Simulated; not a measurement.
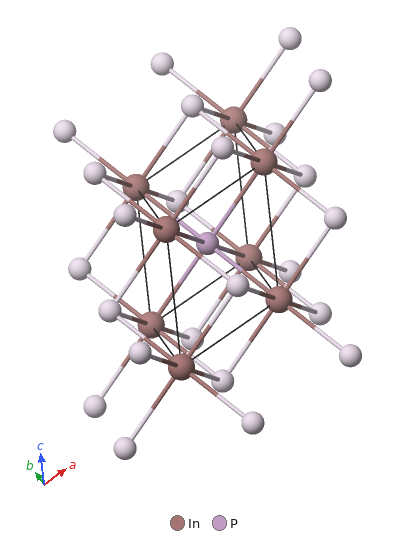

We look at a ball-and-stick model of the crystal slightly off an axis. The wireframe shows the simulation cell. Atoms outside the box are added where they are bonded to one inside, in fainter colours.

The input:
```yaml
crystal:
  lattice:
    - [0.0, 2.855, 2.855]
    - [2.855, 0.0, 2.855]
    - [2.855, 2.855, 0.0]
  atoms:
    - { symbol: In, position: [0.0, 0.0, 0.0] }
    - { symbol: P, position: [0.5, 0.5, 0.5] }
basis:
  ecutwfc: 420
kpoints:
  mp_grid: { grid: [14, 14, 14] }
hamiltonian:
  xc: lda
scf:
  occupations: { method: gaussian, width: 0.15 }
output:
  forces: true
  stress: true
  eigenvalues: true
```
Run as:
```sh
dft run input.yaml --threads 1 --pin off --max-ram 1228MiB --backend cpu --events-out ev --progress --plain --runs-dir out
```

Calculation details: DFT LDA, scalar-relativistic, plane waves, PAW; plane waves to 420 eV, k-point mesh 14×14×14, Gaussian smearing of 0.15 eV, no spin polarisation.

Question: What does the calculation say: metal or gapped?

Answer: A metal: bands cross the Fermi level.

Question: What is the computed pressure?

Answer: The computed pressure is -9.6 GPa (stretched: it would shrink).

The structure was taken from a structure as deposited in the Crystallography Open Database. Earlier steps of the study may have refined or changed the cell and positions. It was run through an electronic-structure code as a DFT input.

At this level of theory the cell isn't at rest (stretched, at -10 GPa), so its distances can differ from those at equilibrium, the more so the softer the solid.

The LDA single point behind this (2 atoms in its input) took 3.7 s of wall time on one thread (processor not recorded). The program was a development build.
